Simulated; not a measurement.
# How the atoms sit in Tl₂SnCl₆

Tl₂SnCl₆ in the cubic space group Fm3̄m, with a = 9.617 Å. This is the relaxed structure, by LDA.

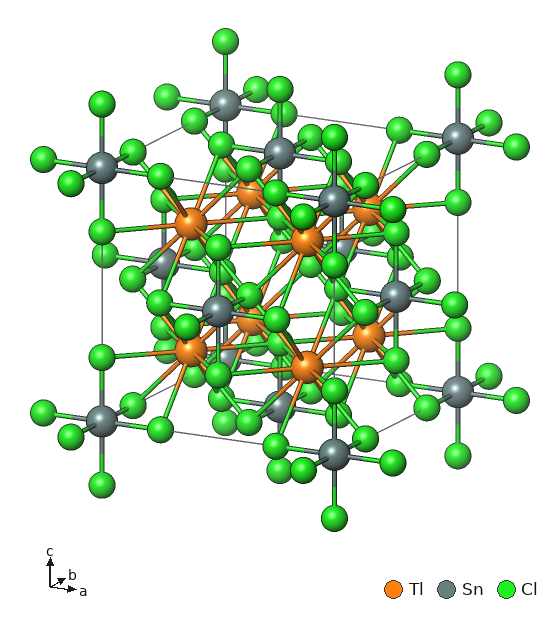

Atoms beyond the cell are drawn where they complete the neighbours of those inside.

Each Tl has twelve Cl neighbours, 3.40 Å away, at the corners of a regular cuboctahedron. Around each Sn lie six Cl, at the corners of a regular octahedron, 2.42 Å away. The TlCl₁₂ cuboctahedra share faces and corners with one another. No two SnCl₆ octahedra have an atom in common. Each Cl is bound to one Sn and four Tl. The bonds link all atoms into one three-dimensional net.

The conventional cell holds 4 formula units in 889.3 Å³, which makes a density of 5.53 g/cm³. The run says nothing on whether this crystal structure is the stable one.

Measured cost: 11 s on 1 thread of AMD EPYC 9R45 (Zen 5), shared host (cell relaxation, LDA, Tl2SnCl6, 9 atoms, k-mesh 5×5×5, cutoff 420 eV).
